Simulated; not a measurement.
# The cluster Si2Au2: reading failed and doubtful runs

3 inputs were typed for the cluster Si2Au2. Each is run as it stands; the log then has to tell whether the result can be used.

Method: the settings change from run to run; program: unnamed code, Gaussian basis.

## 1. The relaxed structure

The geometry comes from an earlier relaxation with r2SCAN-D4/def2-SVP; it is a stationary point. Au takes a core potential in def2 sets; no spin-orbit term is included.

4 atoms, charge 0, spin multiplicity 1.

Atoms are counted from 1 here; the program's logs count them from 0.

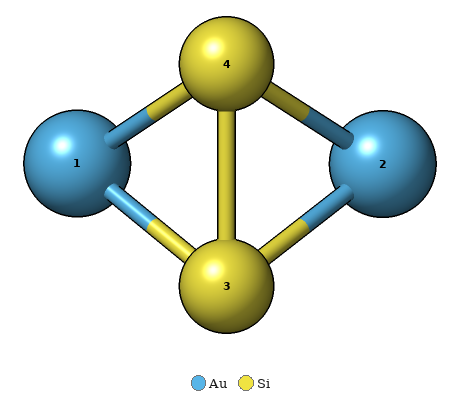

The structure; gold blue, silicon yellow; atoms are numbered from 1 in the order of the file.

## 2. Try 1

in.yaml

```yaml
crystal:
  periodic: [false, false, false]
  atoms:
    - {symbol: Au, position_ang: [-1.359449, 1.140545, 0.059433]}
    - {symbol: Au, position_ang: [1.707331, 0.212778, -0.438452]}
    - {symbol: Si, position_ang: [-0.432485, -0.925691, -0.936997]}
    - {symbol: Si, position_ang: [0.084614, -0.427632, 1.316026]}
basis:
  gaussian: {orbitals: def2-mTZVPP, fitting: {mean_field: cc-pVTZ-jkfit}, final_grid: {core_spheres: 8, valence_spheres: 7, degree: 23}}
hamiltonian: {xc: {name: B97M-V}}
scf: {omitted_lower_state_checks: [starts]}
```

Command:

```sh
$ dft run in.yaml --threads 4 --pin off --events-out ev --progress --plain --max-ram 3916MiB
```

The program printed:

```text
Functional definition: B97M-V
  name "B97M-V"
  cite "Mardirossian & Head-Gordon, J. Chem. Phys. 142, 074111 (2015) doi:10.1063/1.4907719"
  cite "Becke, J. Chem. Phys. 107, 8554 (1997) doi:10.1063/1.475007"
  cite "Vydrov & Van Voorhis, J. Chem. Phys. 133, 244103 (2010) doi:10.1063/1.3521275"
  # Of w^i u^j: cxij and so on, Table III.
  parameter cx00 = 1.000
  parameter cx01 = 1.308
  parameter cx02 = 1.901
  parameter cx10 = 0.416
  parameter cx11 = 3.070
  parameter css00 = 1.000
  parameter css02 = -1.855
  parameter css10 = -5.668
  parameter css32 = -20.497
  parameter css42 = -20.364
  parameter cos00 = 1.000
  parameter cos01 = 1.573
  parameter cos03 = -6.298
  parameter cos10 = 2.535
  parameter cos32 = -6.427
  parameter b = 6.0
  parameter c = 0.01
  gx(w, u) = cx00 + cx01*u + cx02*u^2 + (cx10 + cx11*u)*w
  gss(w, u) = css00 + css02*u^2 + css10*w + (css32*w^3 + css42*w^4)*u^2
  gos(w, u) = cos00 + cos01*u + cos03*u^3 + cos10*w + cos32*w^3*u^2
  exchange = spin_sum(e_x_unif_s*gx(b97_w, b97_u_x))
  correlation = spin_sum(e_c_pw_mod_same_spin*gss(b97_w, b97_u_same))
      + integral(e_c_pw_mod_opposite_spin*gos(b97_w_opposite, b97_u_opposite)) + vv10(b, c)
these checks for a lower state are left out or cut short: starts
Error: <dir> the basis set cc-pVTZ-JKFIT has no functions for Au
```

It took 0.15 s on 4 threads of Arm Neoverse N1, shared host.

What is wrong: The program refused the input. The fitting set named has no entry for an element of this molecule. Cure: leave the fitting key out, or name a set that covers all elements and suits the basis.

## 3. Try 2

in.yaml

```yaml
crystal:
  periodic: [false, false, false]
  atoms:
    - {symbol: Au, position_ang: [-1.359449, 1.140545, 0.059433]}
    - {symbol: Au, position_ang: [1.707331, 0.212778, -0.438452]}
    - {symbol: Si, position_ang: [-0.432485, -0.925691, -0.936997]}
    - {symbol: Si, position_ang: [0.084614, -0.427632, 1.316026]}
basis:
  gaussian: {orbitals: LANL2DZ, final_grid: {core_spheres: 5, valence_spheres: 4, degree: 11}}
hamiltonian: {xc: {name: BLYP}, dispersion: d3bj}
scf: {omitted_lower_state_checks: [starts]}
output: {forces: true}
```

Same command.

The program printed:

```text
Error: <dir> can't be read: No such file or directory (os error 2)
```

Wall time 0.05 s (4 threads of Arm Neoverse N1, shared host).

**Diagnosis.** Nothing was computed: the input was turned down at the start. The line that matters: «<dir> can't be read: No such file or directory (os error 2)» The basis set isn't in the library under that name. The cure: choose a basis that the program's library holds for every element.

## 4. Try 3

in.yaml

```yaml
crystal:
  periodic: [false, false, false]
  atoms:
    - {symbol: Au, position_ang: [-0.875485, 0.734511, 0.032807]}
    - {symbol: Au, position_ang: [0.942446, 0.117453, -0.242025]}
    - {symbol: Si, position_ang: [-0.238732, -0.596145, -0.517222]}
    - {symbol: Si, position_ang: [0.046707, -0.275395, 0.847521]}
basis:
  gaussian: {orbitals: def2-mTZVP, fitting: {mean_field: cc-pVTZ-jkfit}, final_grid: {core_spheres: 8, valence_spheres: 7, degree: 23}}
hamiltonian: {xc: {name: PBE}}
correlation: {method: rpa}
scf: {omitted_lower_state_checks: [starts]}
```

Launched as before.

The program printed:

```text
Functional definition: PBE
  name "PBE"
  cite "Perdew, Burke & Ernzerhof, Phys. Rev. Lett. 77, 3865 (1996) doi:10.1103/PhysRevLett.77.3865"
  parent pbe
  parameter kappa = 0.804
  parameter beta = 0.06672455060314922
  exchange = pbe_x(kappa = kappa, mu = beta*pi^2/3)
  correlation = pbe_c(beta = beta)
these checks for a lower state are left out or cut short: starts
Error: <dir> the basis set cc-pVTZ-JKFIT has no functions for Au
```

Wall time 0.1 s (4 threads of Arm Neoverse N1, shared host).

Diagnosis: Refused before any calculation. The fitting set named has no entry for an element of this molecule. Cure: leave the fitting key out, or name a set that covers all elements and suits the basis. Its coordinates are also moved off the relaxed structure.

## 5. How the tries ended

| try | level | ended | cause | time |
| --- | --- | --- | --- | --- |
| 1 | B97M-V/def2-mTZVPP | refused | the fitting set named has no entry for an element of this molecule | 0.15 s |
| 2 | BLYP/LANL2DZ | refused | the basis set isn't in the library under that name | 0.05 s |
| 3 | RPA/def2-mTZVP | refused | the fitting set named has no entry for an element of this molecule | 0.1 s |

**Reading.** 3 refused. A refusal costs next to no computing time.
